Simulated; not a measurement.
## Geometry relaxation, with input and output: TaN (part 1 of 2)

- system: TaN (P1, 4 atoms in the cell)
- method: DFT PBE, scalar-relativistic, plane waves, PAW, no spin polarisation

The structure derives from an entry of the Crystallography Open Database. It belongs to a series of runs on one base structure; here: all Ta atoms moved 0.8 A in one direction; relaxed back. Figures and captions count atoms from 1; the log counts them from 0 in places.

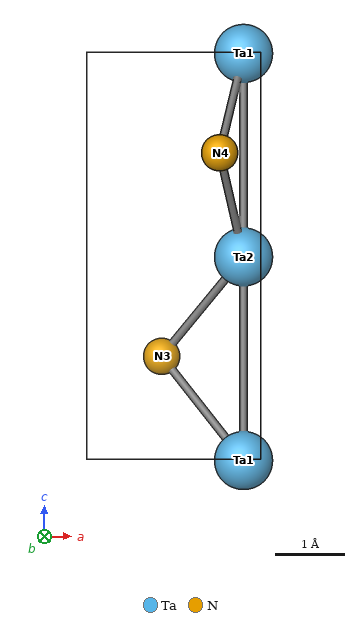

Fig. 1: The starting structure (ball-and-stick view of the cell of the calculation, along the b axis; atoms are numbered from 1 in the order of the input).

### The input
```yaml
crystal:
  lattice:
    - [2.9171012943, 0.0, 0.0]
    - [-1.4585506472, 2.5262838263, 0.0]
    - [0.0, 0.0, 5.9148455141]
  atoms:
    - { symbol: Ta, position: [-0.0979188349, -0.1565491451, -0.0029564646] }
    - { symbol: Ta, position: [-0.0979188349, -0.1565491451, 0.4970435354] }
    - { symbol: "N", position: [0.4312521683, 0.8232158117, 0.2529564646] }
    - { symbol: "N", position: [0.7645855016, 0.4898824784, 0.7529564646] }
basis:
  ecutwfc: 420
kpoints:
  mp_grid: { grid: [12, 12, 6] }
hamiltonian:
  xc: pbe
scf:
  occupations: { method: gaussian, width: 0.15 }
output:
  forces: true
  stress: true
  eigenvalues: true
relax:
  adjacent_minimum: "off"
  f_tol: 0.01
  max_steps: 80
  cell: { stress_tol: 0.1 }
```

Launched with:
```bash
dft run input.yaml --threads 2 --pin off --max-ram 5120MiB --backend cpu --events-out ev --progress --plain --runs-dir out
```

### The program's output
```
Engine: dft, x86_64-unknown-linux-gnu
Pseudopotentials: kind: paw
Pseudopotential: Ta, paw, valence charge 13, recommended cutoff 420 eV (normal), Ta.paw
Pseudopotential: N, paw, valence charge 5, recommended cutoff 420 eV (normal), N.paw
Functional definition: PBE
  parameter kappa = 0.804
  parameter beta = 0.06672455060314922
  exchange = pbe_x(kappa = kappa, mu = beta*pi^2/3)
  correlation = pbe_c(beta = beta)
Crystal: 4 atoms, lattice volume = 43.589 Å³
Basis set: ecut = 420 eV, 847 PW (Γ), exchange–correlation on 40×40×80 points (8 copies of the dense FFT grid, shifted against one another)
Bands: 22, of which v1, the nominal top of the filled ones, is band 18 counted from 1 (17 counted from 0)
Symmetry: 1 space group operations
Space group: P1 (ITA 1), of the structure as read, at distance tolerance 3.5e-5 Å
k-points: 436 of 864 (time reversal used)
Non-local potential: Ta, projectors of the file, l = 0: 3, l = 1: 2, l = 2: 2, l = 3: 1
Non-local potential: N, projectors of the file, l = 0: 2, l = 1: 2, l = 2: 1
PAW form: soft (Blöchl's): semilocal exchange-correlation on the pseudo side does not see the compensation charge
PAW one-centre angular grid: Ta, 590 points (default); XC on 64 Gauss nodes
PAW one-centre angular grid: N, 110 points (default); XC on 64 Gauss nodes
Initial density: superposition of atomic densities (neutral atoms: chi_scale 0, normalization atom), corrected by the library's trained network
Initial wavefunctions: pseudopotential atomic-orbital guess
Functional: x = pbe(κ = 0.804, μ = 0.2195149727645171), c = pbe(β = 0.06672455060314922)
SCF iter   1: F=—  HF=-20630.798410 eV  |F-HF|=—  |Δ(HF+E_count)|=         —  Δρ=1.45e-2  dr2=6.95e-2  ethr=1.77e-3  ⟨swp⟩=5.0  Hψ=43519  notcnv=0
preconditioner: auto → Kerker (q_TF=auto, 2.643 Å⁻¹)  [metal: Δε(μ)=0.009 eV  Ē_g=9.168 eV  σ=0.150 eV  W_gap=0.03  n_scr=10 (ndim 8)  ℏωp=25.2 eV  f_vac=0.000  D(μ)=2.04/eV (n_scr^D=22)]
SCF iter   2: F=—  HF=-20630.788406 eV  |F-HF|=—  |Δ(HF+E_count)|=   1.00e-2  Δρ=6.92e-3  dr2=1.68e-2  ethr=1.93e-4  ⟨swp⟩=1.0  Hψ=13080  notcnv=0
SCF iter   3: F=—  HF=-20630.786019 eV  |F-HF|=—  |Δ(HF+E_count)|=   2.39e-3  Δρ=2.59e-3  dr2=3.83e-3  ethr=4.67e-5  ⟨swp⟩=2.2  Hψ=13959  notcnv=0
SCF iter   4: F=—  HF=-20630.785395 eV  |F-HF|=—  |Δ(HF+E_count)|=   6.24e-4  Δρ=6.40e-4  dr2=4.30e-4  ethr=1.06e-5  ⟨swp⟩=2.1  Hψ=13084  notcnv=0
SCF iter   5: F=—  HF=-20630.785339 eV  |F-HF|=—  |Δ(HF+E_count)|=   5.53e-5  Δρ=3.77e-4  dr2=5.43e-5  ethr=1.19e-6  ⟨swp⟩=2.1  Hψ=12630  notcnv=0
SCF iter   6: F=—  HF=-20630.785303 eV  |F-HF|=—  |Δ(HF+E_count)|=   3.62e-5  Δρ=9.86e-5  dr2=7.49e-6  ethr=1.51e-7  ⟨swp⟩=2.0  Hψ=13643  notcnv=0
SCF iter   7: F=—  HF=-20630.785303 eV  |F-HF|=—  |Δ(HF+E_count)|=   3.42e-7  Δρ=2.33e-5  dr2=5.23e-7  ethr=2.08e-8  ⟨swp⟩=2.1  Hψ=11974  notcnv=0
SCF iter   8: F=-20630.785303 eV  HF=-20630.785303 eV  |F-HF|=7.05e-8  |Δ(HF+E_count)|=   1.83e-8  Δρ=9.25e-6  dr2=8.86e-8  ethr=2.78e-10  ⟨swp⟩=6.0  Hψ=42439  notcnv=0
SCF 1 converged in 8 iterations: F = -20630.785303 eV  dr2 = 8.86e-8
  greatest PAW one-centre occupation: 1.000 electrons in one spin orbital (limit 2), on the Ta atom at site 1 (counted from 0), in its partial waves of l = 0
relax step   1: F+E_penalty+E_count = -20630.78530259 eV  Δ(F+E_penalty+E_count) = +0.000e0 eV  max|allowed force component| = 1.046e1 eV/Å  Δτ_max = 0.0000 Å  P = +66.751 GPa  Ω = 43.589 Å³  (8 SCF iters, dr2 threshold 1.00e-7 eV, accepted)
Crystal: 4 atoms, lattice volume = 49.198 Å³
Basis set: ecut = 420 eV, 949 PW (Γ), exchange–correlation on 40×40×80 points (8 copies of the dense FFT grid, shifted against one another)
Initial density: handed on by an earlier stage of this run
Initial wavefunctions: those handed on with the density
iter 1 solved again at ethr=1.93e-3 eV; its pass at ethr=3.10e-3 eV (dr2=6.94e-1 eV) is discarded
SCF iter   1: F=—  HF=-20633.461747 eV  |F-HF|=—  |Δ(HF+E_count)|=         —  Δρ=3.69e-2  dr2=6.92e-1  ethr=1.93e-3  ⟨swp⟩=1.0  Hψ=66259  notcnv=0
preconditioner: auto → Kerker (q_TF=auto, 2.590 Å⁻¹)  [metal: Δε(μ)=0.008 eV  Ē_g=8.373 eV  σ=0.150 eV  W_gap=0.03  n_scr=16 (ndim 8)  ℏωp=23.7 eV  f_vac=0.000  D(μ)=2.22/eV (n_scr^D=22)]
SCF iter   2: F=—  HF=-20633.327368 eV  |F-HF|=—  |Δ(HF+E_count)|=   1.34e-1  Δρ=1.48e-2  dr2=9.86e-2  ethr=1.92e-3  ⟨swp⟩=2.0  Hψ=15133  notcnv=0
SCF iter   3: F=—  HF=-20633.301116 eV  |F-HF|=—  |Δ(HF+E_count)|=   2.63e-2  Δρ=6.52e-3  dr2=2.39e-2  ethr=2.74e-4  ⟨swp⟩=2.0  Hψ=15204  notcnv=0
SCF iter   4: F=—  HF=-20633.294089 eV  |F-HF|=—  |Δ(HF+E_count)|=   7.03e-3  Δρ=1.60e-3  dr2=1.04e-3  ethr=6.63e-5  ⟨swp⟩=2.0  Hψ=13700  notcnv=0
SCF iter   5: F=—  HF=-20633.294176 eV  |F-HF|=—  |Δ(HF+E_count)|=   8.66e-5  Δρ=5.18e-4  dr2=1.57e-4  ethr=2.90e-6  ⟨swp⟩=2.2  Hψ=14006  notcnv=0
SCF iter   6: F=—  HF=-20633.294112 eV  |F-HF|=—  |Δ(HF+E_count)|=   6.34e-5  Δρ=1.82e-4  dr2=1.60e-5  ethr=4.36e-7  ⟨swp⟩=2.0  Hψ=13467  notcnv=0
SCF iter   7: F=—  HF=-20633.294114 eV  |F-HF|=—  |Δ(HF+E_count)|=   1.77e-6  Δρ=4.65e-5  dr2=1.96e-6  ethr=4.44e-8  ⟨swp⟩=2.0  Hψ=12796  notcnv=0
SCF iter   8: F=-20633.294114 eV  HF=-20633.294114 eV  |F-HF|=2.46e-7  |Δ(HF+E_count)|=   1.18e-8  Δρ=1.79e-5  dr2=3.28e-7  ethr=1.11e-9  ⟨swp⟩=5.7  Hψ=40658  notcnv=0
SCF 2 converged in 8 iterations: F = -20633.294114 eV  dr2 = 3.28e-7
  greatest PAW one-centre occupation: 0.999 electrons in one spin orbital (limit 2), on the Ta atom at site 1 (counted from 0), in its partial waves of l = 0
relax step   2: F+E_penalty+E_count = -20633.29411368 eV  Δ(F+E_penalty+E_count) = -2.509e0 eV  max|allowed force component| = 4.106e0 eV/Å  Δτ_max = 0.0766 Å  P = +5.016 GPa  Ω = 49.198 Å³  energy of the carried Pulay correction = -1.487e-2 eV  (8 SCF iters, dr2 threshold 4.00e-7 eV, accepted)
Crystal: 4 atoms, lattice volume = 47.371 Å³
Basis set: ecut = 420 eV, 927 PW (Γ), exchange–correlation on 40×40×80 points (8 copies of the dense FFT grid, shifted against one another)
iter 1 solved again at ethr=5.75e-4 eV; its pass at ethr=3.10e-3 eV (dr2=2.07e-1 eV) is discarded
SCF iter   1: F=—  HF=-20634.751148 eV  |F-HF|=—  |Δ(HF+E_count)|=         —  Δρ=2.27e-2  dr2=2.08e-1  ethr=5.75e-4  ⟨swp⟩=1.0  Hψ=69851  notcnv=0
preconditioner: auto → Kerker (q_TF=auto, 2.606 Å⁻¹)  [metal: Δε(μ)=0.004 eV  Ē_g=8.661 eV  σ=0.150 eV  W_gap=0.02  n_scr=10 (ndim 8)  ℏωp=24.1 eV  f_vac=0.000  D(μ)=1.41/eV (n_scr^D=4)]
SCF iter   2: F=—  HF=-20634.719774 eV  |F-HF|=—  |Δ(HF+E_count)|=   3.14e-2  Δρ=1.30e-2  dr2=8.21e-2  ethr=5.75e-4  ⟨swp⟩=1.0  Hψ=9592  notcnv=0
SCF iter   3: F=—  HF=-20634.700289 eV  |F-HF|=—  |Δ(HF+E_count)|=   1.95e-2  Δρ=2.08e-3  dr2=3.24e-3  ethr=2.28e-4  ⟨swp⟩=2.1  Hψ=13453  notcnv=0
SCF iter   4: F=—  HF=-20634.699918 eV  |F-HF|=—  |Δ(HF+E_count)|=   3.70e-4  Δρ=1.20e-3  dr2=1.61e-3  ethr=9.00e-6  ⟨swp⟩=2.0  Hψ=13623  notcnv=0
SCF iter   5: F=—  HF=-20634.699666 eV  |F-HF|=—  |Δ(HF+E_count)|=   2.52e-4  Δρ=3.58e-4  dr2=1.20e-4  ethr=4.47e-6  ⟨swp⟩=2.0  Hψ=12853  notcnv=0
SCF iter   6: F=—  HF=-20634.699480 eV  |F-HF|=—  |Δ(HF+E_count)|=   1.86e-4  Δρ=1.89e-4  dr2=2.54e-5  ethr=3.35e-7  ⟨swp⟩=2.0  Hψ=13587  notcnv=0
SCF iter   7: F=—  HF=-20634.699477 eV  |F-HF|=—  |Δ(HF+E_count)|=   3.05e-6  Δρ=6.08e-5  dr2=3.02e-6  ethr=7.06e-8  ⟨swp⟩=2.0  Hψ=13798  notcnv=0
SCF iter   8: F=-20634.699477 eV  HF=-20634.699477 eV  |F-HF|=2.33e-7  |Δ(HF+E_count)|=   1.43e-7  Δρ=2.62e-5  dr2=3.61e-7  ethr=1.11e-9  ⟨swp⟩=3.7  Hψ=43336  notcnv=0
SCF 3 converged in 8 iterations: F = -20634.699477 eV  dr2 = 3.61e-7
relax step   3: F+E_penalty+E_count = -20634.69947694 eV  Δ(F+E_penalty+E_count) = -1.405e0 eV  max|allowed force component| = 3.371e0 eV/Å  Δτ_max = 0.1535 Å  P = -7.862 GPa  Ω = 47.371 Å³  energy of the carried Pulay correction = -1.022e-2 eV  (8 SCF iters, dr2 threshold 4.00e-7 eV, accepted)
Crystal: 4 atoms, lattice volume = 44.722 Å³
Basis set: ecut = 420 eV, 861 PW (Γ), exchange–correlation on 40×40×80 points (8 copies of the dense FFT grid, shifted against one another)
iter 1 solved again at ethr=7.54e-4 eV; its pass at ethr=3.10e-3 eV (dr2=2.71e-1 eV) is discarded
SCF iter   1: F=—  HF=-20635.929218 eV  |F-HF|=—  |Δ(HF+E_count)|=         —  Δρ=2.49e-2  dr2=2.74e-1  ethr=7.54e-4  ⟨swp⟩=1.0  Hψ=71847  notcnv=0
preconditioner: auto → Kerker (q_TF=auto, 2.631 Å⁻¹)  [metal: Δε(μ)=0.020 eV  Ē_g=9.127 eV  σ=0.150 eV  W_gap=0.08  n_scr=10 (ndim 8)  ℏωp=24.8 eV  f_vac=0.000  D(μ)=0.78/eV (n_scr^D=2)]
SCF iter   2: F=—  HF=-20635.890054 eV  |F-HF|=—  |Δ(HF+E_count)|=   3.92e-2  Δρ=1.45e-2  dr2=9.22e-2  ethr=7.54e-4  ⟨swp⟩=1.0  Hψ=9599  notcnv=0
SCF iter   3: F=—  HF=-20635.868533 eV  |F-HF|=—  |Δ(HF+E_count)|=   2.15e-2  Δρ=4.43e-3  dr2=1.46e-2  ethr=2.56e-4  ⟨swp⟩=2.2  Hψ=14043  notcnv=0
SCF iter   4: F=—  HF=-20635.866139 eV  |F-HF|=—  |Δ(HF+E_count)|=   2.39e-3  Δρ=1.26e-3  dr2=9.52e-4  ethr=4.05e-5  ⟨swp⟩=2.0  Hψ=13223  notcnv=0
SCF iter   5: F=—  HF=-20635.866039 eV  |F-HF|=—  |Δ(HF+E_count)|=   9.95e-5  Δρ=2.33e-4  dr2=7.13e-5  ethr=2.64e-6  ⟨swp⟩=2.0  Hψ=12544  notcnv=0
SCF iter   6: F=—  HF=-20635.865952 eV  |F-HF|=—  |Δ(HF+E_count)|=   8.68e-5  Δρ=9.62e-5  dr2=1.51e-5  ethr=1.98e-7  ⟨swp⟩=2.4  Hψ=13640  notcnv=0
SCF iter   7: F=—  HF=-20635.865950 eV  |F-HF|=—  |Δ(HF+E_count)|=   1.90e-6  Δρ=3.87e-5  dr2=1.26e-6  ethr=4.19e-8  ⟨swp⟩=2.0  Hψ=11923  notcnv=0
SCF iter   8: F=-20635.865950 eV  HF=-20635.865950 eV  |F-HF|=8.39e-8  |Δ(HF+E_count)|=   1.09e-7  Δρ=1.57e-5  dr2=1.13e-7  ethr=1.11e-9  ⟨swp⟩=6.3  Hψ=41752  notcnv=0
SCF 4 converged in 8 iterations: F = -20635.865950 eV  dr2 = 1.13e-7
  greatest PAW one-centre occupation: 0.999 electrons in one spin orbital (limit 2), on the Ta atom at site 0 (counted from 0), in its partial waves of l = 0
relax step   4: F+E_penalty+E_count = -20635.86595017 eV  Δ(F+E_penalty+E_count) = -1.166e0 eV  max|allowed force component| = 1.658e0 eV/Å  Δτ_max = 0.1951 Å  P = -6.072 GPa  Ω = 44.722 Å³  energy of the carried Pulay correction = -3.153e-3 eV  (8 SCF iters, dr2 threshold 4.00e-7 eV, accepted)
Crystal: 4 atoms, lattice volume = 43.356 Å³
Basis set: ecut = 420 eV, 835 PW (Γ), exchange–correlation on 40×40×80 points (8 copies of the dense FFT grid, shifted against one another)
iter 1 solved again at ethr=3.91e-4 eV; its pass at ethr=3.10e-3 eV (dr2=1.41e-1 eV) is discarded
SCF iter   1: F=—  HF=-20636.218709 eV  |F-HF|=—  |Δ(HF+E_count)|=         —  Δρ=1.63e-2  dr2=1.42e-1  ethr=3.91e-4  ⟨swp⟩=1.0  Hψ=71375  notcnv=0
preconditioner: auto → Kerker (q_TF=auto, 2.645 Å⁻¹)  [metal: Δε(μ)=0.010 eV  Ē_g=9.459 eV  σ=0.150 eV  W_gap=0.04  n_scr=10 (ndim 8)  ℏωp=25.2 eV  f_vac=0.000  D(μ)=1.16/eV (n_scr^D=4)]
SCF iter   2: F=—  HF=-20636.195995 eV  |F-HF|=—  |Δ(HF+E_count)|=   2.27e-2  Δρ=8.28e-3  dr2=3.69e-2  ethr=3.91e-4  ⟨swp⟩=2.1  Hψ=11826  notcnv=0
SCF iter   3: F=—  HF=-20636.187389 eV  |F-HF|=—  |Δ(HF+E_count)|=   8.61e-3  Δρ=2.82e-3  dr2=7.22e-3  ethr=1.02e-4  ⟨swp⟩=2.7  Hψ=15562  notcnv=0
SCF iter   4: F=—  HF=-20636.185853 eV  |F-HF|=—  |Δ(HF+E_count)|=   1.54e-3  Δρ=7.60e-4  dr2=4.17e-4  ethr=2.01e-5  ⟨swp⟩=2.0  Hψ=12767  notcnv=0
SCF iter   5: F=—  HF=-20636.185794 eV  |F-HF|=—  |Δ(HF+E_count)|=   5.87e-5  Δρ=2.95e-4  dr2=5.60e-5  ethr=1.16e-6  ⟨swp⟩=2.1  Hψ=13026  notcnv=0
SCF iter   6: F=—  HF=-20636.185785 eV  |F-HF|=—  |Δ(HF+E_count)|=   9.54e-6  Δρ=1.13e-4  dr2=1.22e-5  ethr=1.55e-7  ⟨swp⟩=2.0  Hψ=13869  notcnv=0
SCF iter   7: F=—  HF=-20636.185783 eV  |F-HF|=—  |Δ(HF+E_count)|=   1.53e-6  Δρ=3.51e-5  dr2=6.35e-7  ethr=3.39e-8  ⟨swp⟩=2.0  Hψ=12820  notcnv=0
SCF iter   8: F=-20636.185783 eV  HF=-20636.185783 eV  |F-HF|=1.67e-8  |Δ(HF+E_count)|=   3.01e-9  Δρ=1.02e-5  dr2=5.15e-8  ethr=1.11e-9  ⟨swp⟩=5.3  Hψ=40040  notcnv=0
SCF 5 converged in 8 iterations: F = -20636.185783 eV  dr2 = 5.15e-8
relax step   5: F+E_penalty+E_count = -20636.18578321 eV  Δ(F+E_penalty+E_count) = -3.198e-1 eV  max|allowed force component| = 1.401e-1 eV/Å  Δτ_max = 0.0964 Å  P = +2.255 GPa  Ω = 43.356 Å³  energy of the carried Pulay correction = +6.600e-4 eV  (8 SCF iters, dr2 threshold 4.00e-7 eV, accepted)
Crystal: 4 atoms, lattice volume = 43.597 Å³
Basis set: ecut = 420 eV, 845 PW (Γ), exchange–correlation on 40×40×80 points (8 copies of the dense FFT grid, shifted against one another)
iter 1 solved again at ethr=6.60e-6 eV; its pass at ethr=3.10e-3 eV (dr2=2.37e-3 eV) is discarded
SCF iter   1: F=—  HF=-20636.196584 eV  |F-HF|=—  |Δ(HF+E_count)|=         —  Δρ=2.55e-3  dr2=2.38e-3  ethr=6.60e-6  ⟨swp⟩=1.6  Hψ=62402  notcnv=0
preconditioner: auto → Kerker (q_TF=auto, 2.643 Å⁻¹)  [metal: Δε(μ)=0.001 eV  Ē_g=9.371 eV  σ=0.150 eV  W_gap=0.01  n_scr=10 (ndim 8)  ℏωp=25.2 eV  f_vac=0.000  D(μ)=1.00/eV (n_scr^D=2)]
SCF iter   2: F=—  HF=-20636.196073 eV  |F-HF|=—  |Δ(HF+E_count)|=   5.10e-4  Δρ=1.38e-3  dr2=7.21e-4  ethr=6.60e-6  ⟨swp⟩=2.2  Hψ=12501  notcnv=0
SCF iter   3: F=—  HF=-20636.195852 eV  |F-HF|=—  |Δ(HF+E_count)|=   2.22e-4  Δρ=4.61e-4  dr2=1.08e-4  ethr=2.00e-6  ⟨swp⟩=2.5  Hψ=14606  notcnv=0
SCF iter   4: F=—  HF=-20636.195805 eV  |F-HF|=—  |Δ(HF+E_count)|=   4.71e-5  Δρ=1.09e-4  dr2=3.24e-6  ethr=3.01e-7  ⟨swp⟩=2.0  Hψ=13335  notcnv=0
SCF iter   5: F=-20636.195805 eV  HF=-20636.195805 eV  |F-HF|=2.62e-8  |Δ(HF+E_count)|=   1.15e-7  Δρ=1.66e-5  dr2=9.90e-8  ethr=1.11e-9  ⟨swp⟩=6.5  Hψ=45548  notcnv=0
SCF 6 converged in 5 iterations: F = -20636.195805 eV  dr2 = 9.90e-8
relax step   6: F+E_penalty+E_count = -20636.19580479 eV  Δ(F+E_penalty+E_count) = -1.002e-2 eV  max|allowed force component| = 3.138e-2 eV/Å  Δτ_max = 0.0118 Å  P = +0.059 GPa  Ω = 43.597 Å³  energy of the carried Pulay correction = -2.206e-5 eV  (5 SCF iters, dr2 threshold 4.00e-7 eV, accepted)
Crystal: 4 atoms, lattice volume = 43.603 Å³
iter 1 solved again at ethr=2.95e-7 eV; its pass at ethr=3.10e-3 eV (dr2=1.06e-4 eV) is discarded
```

The PBE cell relaxation behind this (4 atoms in its input) took 3.1 min on 2 threads of Intel Xeon Platinum 8488C (Sapphire Rapids), with a peak memory of 0.76 GiB. The host was shared, and the program was a development build.
